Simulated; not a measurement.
Run report: Al$_{6}$Tc, single-point calculation

- system: Al$_{6}$Tc (P1, 14 atoms in the cell)
- method: DFT PBEsol, scalar-relativistic, plane waves, PAW, no spin polarisation

The structure derives from a Materials Project entry. Figures and captions count atoms from 1; the log counts them from 0 in places.

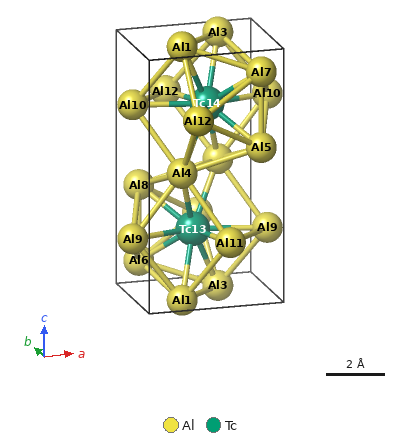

*The structure (ball-and-stick view of the cell of the calculation, seen slightly off an axis; atoms are numbered from 1 in the order of the input).*

### The input
```yaml
crystal:
  lattice:
    - [3.7854482309, -3.2680346217, 0.0]
    - [3.7854482309, 3.2680346217, 0.0]
    - [0.0, 0.0, 8.97717816]
  atoms:
    - { symbol: Al, position: [0.32421934, 0.32421934, 0.0] }
    - { symbol: Al, position: [0.67578066, 0.67578066, 0.5] }
    - { symbol: Al, position: [0.67578066, 0.67578066, 0.0] }
    - { symbol: Al, position: [0.32421934, 0.32421934, 0.5] }
    - { symbol: Al, position: [0.86562793, 0.13437207, 0.6006225] }
    - { symbol: Al, position: [0.13437207, 0.86562793, 0.1006225] }
    - { symbol: Al, position: [0.86562793, 0.13437207, 0.8993775] }
    - { symbol: Al, position: [0.13437207, 0.86562793, 0.3993775] }
    - { symbol: Al, position: [0.97324393, 0.38968594, 0.25] }
    - { symbol: Al, position: [0.02675607, 0.61031406, 0.75] }
    - { symbol: Al, position: [0.61031406, 0.02675607, 0.25] }
    - { symbol: Al, position: [0.3634440193, 0.9895651446, 0.745351436] }
    - { symbol: Tc, position: [0.45754486, 0.54245514, 0.25] }
    - { symbol: Tc, position: [0.54245514, 0.45754486, 0.75] }
basis:
  ecutwfc: 600
  fft_grid_basis: typed
kpoints:
  mp_grid: { grid: [8, 8, 4] }
hamiltonian:
  xc: pbesol
  pseudopotentials: { kind: paw }
scf:
  occupations: { method: gaussian, width: 0.05 }
output:
  forces: true
  stress: true
  eigenvalues: true
  bader: true
  write_density: true
  volumetric_format: npy
```

Machine: 4 threads of Arm Neoverse N1, 98 GiB of memory available, shared host.

Launch command:
```bash
dft run input.yaml --threads 4 --pin off --max-ram 8192MiB --backend cpu --events-out ev --progress --plain --runs-dir out
```

### Log
```
Engine: dft, aarch64-unknown-linux-gnu
Pseudopotentials: kind: paw
Pseudopotential: Al, paw, valence charge 3, recommended cutoff 420 eV (normal), Al.paw
Pseudopotential: Tc, paw, valence charge 15, recommended cutoff 500 eV (normal), Tc.paw
Functional definition: PBEsol
  exchange = pbesol_x
  correlation = pbesol_c
Crystal: 14 atoms, lattice volume = 222.113 Å³
Basis set: ecut = 600 eV, 7365 PW (Γ), exchange–correlation on 80×80×144 points (8 copies of the dense FFT grid, shifted against one another)
Bands: 47, of which v1, the nominal top of the filled ones, is band 33 counted from 1 (32 counted from 0)
Symmetry: 1 space group operations
Space group: P1 (ITA 1), of the structure as read, at distance tolerance 6.1e-5 Å
k-points: 132 of 256 (time reversal used)
Non-local potential: Al, projectors of the file, l = 0: 2, l = 1: 2, l = 2: 1
Non-local potential: Tc, projectors of the file, l = 0: 3, l = 1: 3, l = 2: 2, l = 3: 2
PAW form: soft (Blöchl's): semilocal exchange-correlation on the pseudo side does not see the compensation charge
PAW frozen core: Al, regenerated for the run's functional, and the local potential with it (the file was generated under x = pbe(κ = 0.804, μ = 0.2195149727645171), c = pbe(β = 0.06672455060314922))
PAW frozen core: Tc, regenerated for the run's functional, and the local potential with it (the file was generated under x = pbe(κ = 0.804, μ = 0.2195149727645171), c = pbe(β = 0.06672455060314922))
PAW one-centre angular grid: Al, 110 points (default); XC on 64 Gauss nodes
PAW one-centre angular grid: Tc, 590 points (default); XC on 64 Gauss nodes
Initial density: superposition of atomic densities (chi_scale 0.1, normalization cell, long waves kept (reshape's long-wave potential 0.00 eV rms))
Initial wavefunctions: pseudopotential atomic-orbital guess
Functional: x = pbesol(κ = 0.804, μ = 0.12345679012345678), c = pbesol(β = 0.046)
SCF iter   1: F=—  HF=-16977.212754 eV  |F-HF|=—  |Δ(HF+E_count)|=         —  Δρ=5.05e-2  dr2=1.77e1  ethr=3.10e-3  ⟨swp⟩=6.0  Hψ=26241  notcnv=0  defer=80
preconditioner: auto → Kerker (q_TF=auto, 2.229 Å⁻¹)  [metal: Δε(μ)=0.001 eV  Ē_g=6.660 eV  σ=0.050 eV  W_gap=0.01  n_scr=42 (ndim 8)  ℏωp=17.6 eV  f_vac=0.000  D(μ)=3.64/eV (n_scr^D=18)]
SCF iter   2: F=—  HF=-16974.750363 eV  |F-HF|=—  |Δ(HF+E_count)|=    2.46e0  Δρ=2.85e-2  dr2=5.05e0  ethr=3.10e-3  ⟨swp⟩=2.4  Hψ=9905  notcnv=0  defer=999
SCF iter   3: F=—  HF=-16973.493131 eV  |F-HF|=—  |Δ(HF+E_count)|=    1.26e0  Δρ=5.36e-3  dr2=6.76e-2  ethr=3.10e-3  ⟨swp⟩=2.2  Hψ=9270  notcnv=0  defer=999
SCF iter   4: F=—  HF=-16973.473853 eV  |F-HF|=—  |Δ(HF+E_count)|=   1.93e-2  Δρ=1.06e-3  dr2=5.02e-3  ethr=1.02e-4  ⟨swp⟩=3.1  Hψ=10679  notcnv=0  defer=999
SCF iter   5: F=—  HF=-16973.472570 eV  |F-HF|=—  |Δ(HF+E_count)|=   1.28e-3  Δρ=2.15e-4  dr2=2.53e-4  ethr=7.60e-6  ⟨swp⟩=2.2  Hψ=7877  notcnv=0  defer=999
SCF iter   6: F=—  HF=-16973.472539 eV  |F-HF|=—  |Δ(HF+E_count)|=   3.11e-5  Δρ=2.94e-5  dr2=2.12e-6  ethr=3.83e-7  ⟨swp⟩=2.1  Hψ=6878  notcnv=0  defer=999
SCF iter   7: F=—  HF=-16973.472472 eV  |F-HF|=—  |Δ(HF+E_count)|=   6.71e-5  Δρ=6.09e-6  dr2=9.94e-8  ethr=1.52e-10  ⟨swp⟩=13.8  Hψ=35150  notcnv=0
SCF iter   8: F=-16973.472472 eV  HF=-16973.472472 eV  |F-HF|=6.73e-9  |Δ(HF+E_count)|=   2.56e-8  Δρ=1.36e-6  dr2=8.25e-9  ethr=1.51e-10  ⟨swp⟩=2.1  Hψ=20209  notcnv=0
SCF 1 converged in 8 iterations: F = -16973.472472 eV  dr2 = 8.25e-9
  greatest PAW one-centre occupation: 0.990 electrons in one spin orbital (limit 2), on the Tc atom at site 12 (counted from 0), in its partial waves of l = 0
SCF converged after 8 iterations
Free energy (F): -16973.472472 eV
Harris-Foulkes:  -16973.472472 eV  (|F-HF|=6.73e-9)
Internal energy: -16973.469696 eV  (E = F + TS)
E sigma→0 (E₀):  -16973.471084 eV
Entropy (-TS):   -0.002776 eV (-0.198 meV/atom)
Fermi energy:    9.751253 eV
--- Per-component energies (eV) ---
  E_band       = -275.502610
  E_kinetic    = 1535.704982
  E_local      = -4736.881948  (includes V_loc(G=0)·N_el)
  E_nonlocal   = 701.419610
  E_hartree    = 1728.674996
  E_xc         = -953.883900
  E_vxc        = -944.917170  (∫ρ·V_xc dr)
  E_paw        = -11897.284613  (= ΣΔE_a)
  E_vpaw       = -288.183186  (= ΣTr[D̂ρ^β])
  E_aug_tail   = -0.000015  (compensation charges beyond the density's cutoff)
  E_ewald      = -3351.902164
  E_core_change = 0.683357  (= ΣΔE_core)
  E_smearing   = -0.002776  (= −TS)
  E_closure    = -0.000000  (closes the sum)
  Σ components = -16973.472472   (vs F -16973.472472, Δ=0.00e0)
--- Forces (eV/Å), atoms counted from 1 ---
  atom   1  Al     0.03310634    -0.00132650     0.01339960
  atom   2  Al     0.00451845     0.01400833     0.05674784
  atom   3  Al     0.00074854     0.03884887    -0.08884159
  atom   4  Al     0.08859937     0.05671213    -0.11349275
  atom   5  Al    -0.14464554     0.18238771    -0.04492083
  atom   6  Al    -0.00954387    -0.00942412    -0.02655605
  atom   7  Al    -0.13351765     0.14875787     0.02448933
  atom   8  Al    -0.00986482    -0.01844415     0.01935604
  atom   9  Al    -0.01252689     0.01079678    -0.00162528
  atom  10  Al    -0.08423304    -0.00899696     0.01774089
  atom  11  Al     0.02118047     0.01174126    -0.00455805
  atom  12  Al     0.06762101    -0.81235100     0.15667836
  atom  13  Tc     0.01829687     0.07448294     0.01630594
  atom  14  Tc     0.16025710     0.31279931    -0.02472416
  max |Σ_I F_I| component: 7.52e-6 eV/Å
--- Stress (GPa, compression-positive) ---
        0.482126      -0.118861      -0.035899
       -0.118861       0.334612      -0.032182
       -0.035899      -0.032182      -0.082227
  P = ⅓ Tr σ = 0.2448 GPa (2.448 kbar)
--- Band table (eV; the first three rows and the last of 132) ---
  k-point 0: bands = ["-56.2675", "-56.2560", "-28.4702", "-28.4521", "-28.4396", "-28.4284", "-28.4209", "-28.4009", "-0.9756", "0.8005", "0.9526", "4.1543", "4.2560", "4.7734", "5.3280", "5.4224", "5.5064", "5.6006", "5.8928", "6.1381", "6.4572", "6.4739", "6.7393", "6.7716", "6.8807", "7.1005", "7.5808", "7.7299", "7.8320", "8.1985", "8.3409", "8.8968", "9.1917", "9.6557", "10.3984", "10.5844", "11.2148", "11.5044", "11.5487", "11.6467", "12.1002", "12.5927", "12.6819", "12.9442", "13.0369", "13.6609", "13.6845"]
  k-point 1: bands = ["-56.2675", "-56.2560", "-28.4702", "-28.4521", "-28.4394", "-28.4285", "-28.4209", "-28.4009", "-0.8569", "0.0772", "1.8690", "3.9723", "4.3389", "4.7704", "4.9786", "5.2282", "5.3051", "5.4088", "5.7212", "5.7557", "6.7296", "6.7763", "6.8708", "6.9787", "7.0898", "7.3641", "7.4898", "7.8026", "8.0403", "8.4065", "8.5017", "9.1526", "9.1953", "9.2940", "10.4174", "10.8568", "10.9806", "11.1610", "11.4517", "11.6298", "11.8290", "11.9035", "12.1691", "12.8805", "13.0626", "13.3303", "14.0248"]
  k-point 2: bands = ["-56.2675", "-56.2560", "-28.4702", "-28.4521", "-28.4393", "-28.4287", "-28.4209", "-28.4009", "-0.5195", "-0.4868", "2.9848", "3.0087", "4.5145", "4.6356", "4.9962", "5.0241", "5.1883", "5.2448", "5.6019", "5.6399", "6.8446", "6.8925", "6.9332", "6.9500", "7.2881", "7.3259", "7.8742", "7.8803", "8.2997", "8.3628", "9.0649", "9.0932", "9.1565", "9.1647", "10.6734", "10.7074", "10.9146", "10.9277", "11.4350", "11.4619", "11.7326", "11.7930", "11.8455", "11.8915", "12.8685", "12.9269", "14.7516"]
  k-point 131: bands = ["-56.2674", "-56.2559", "-28.4711", "-28.4530", "-28.4392", "-28.4286", "-28.4222", "-28.4020", "1.7070", "1.8019", "2.0393", "2.0841", "2.8878", "2.9013", "3.1736", "3.2357", "5.0129", "5.0454", "5.1241", "5.1385", "5.8613", "5.8877", "6.4928", "6.5350", "7.6036", "7.7465", "8.4319", "8.4468", "8.7157", "8.7612", "9.0259", "9.0396", "9.7337", "9.7657", "12.3585", "12.4138", "12.6953", "12.7467", "13.0330", "13.0929", "13.3548", "13.3885", "13.6778", "13.7332", "13.7692", "13.7973", "13.8245"]
--- Bader charges: 14 sites ---
  site symbol  charge [e]  shift [e]
     0     Al      0.8251     0.0008
     1     Al      0.8222     0.0009
     2     Al      0.8213     0.0009
     3     Al      0.8112     0.0008
     4     Al      0.4716     0.0004
     5     Al      0.4746     0.0005
     6     Al      0.4850     0.0004
     7     Al      0.4783     0.0004
     8     Al      0.9817     0.0015
     9     Al      1.0064     0.0016
    10     Al      0.9873     0.0015
    11     Al      0.8322     0.0014
    12     Tc     -4.5617     0.0056
    13     Tc     -4.4351     0.0056
  estimated error of the sums over rays = 6.3e-4 e
```

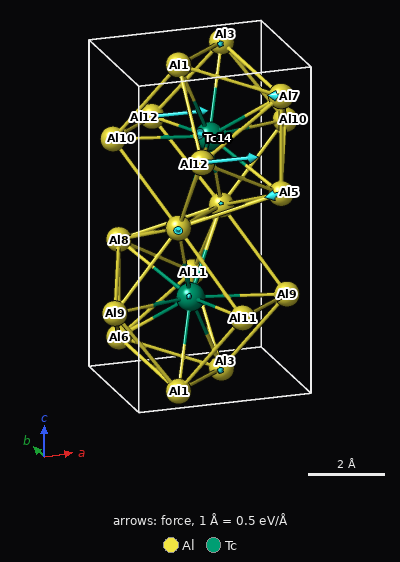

*Forces on the atoms as teal arrows (ball-and-stick view of the cell of the calculation, seen slightly off an axis; atoms are numbered from 1 in the order of the input); the smallest are left out.*

The largest act on Al12 (0.83 eV/Å); Tc14 (0.35 eV/Å). The geometry is not a stationary point of this energy.

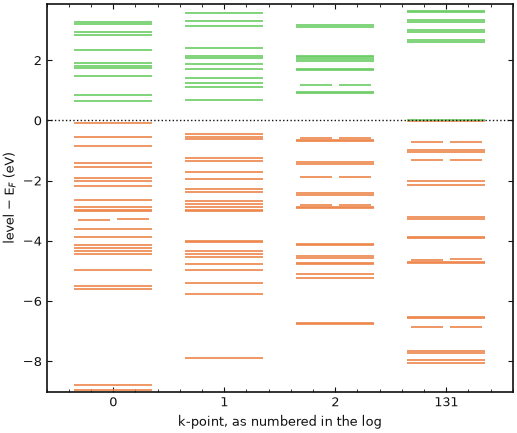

*Kohn–Sham levels near the Fermi level (dotted) at the few k-points that the log prints; levels within 0.02 eV of each other stand side by side.*

The system is metallic on the full mesh.

### Results in brief

| quantity | value |
| --- | --- |
| outcome | converged |
| space group (tolerance 0.01 Å) | P1 (1) |
| electrons treated | 66 |
| free energy | −16973.4725 eV |
| Fermi energy | 9.751 eV |
| gap on the k-point mesh | none (metallic) |
| pressure | 0.24 GPa |
| largest force (length of the vector) | 0.830 eV/Å |
| wall time | 3.3 min (CPU time 13 min) |
| peak memory | 1.8 GiB |
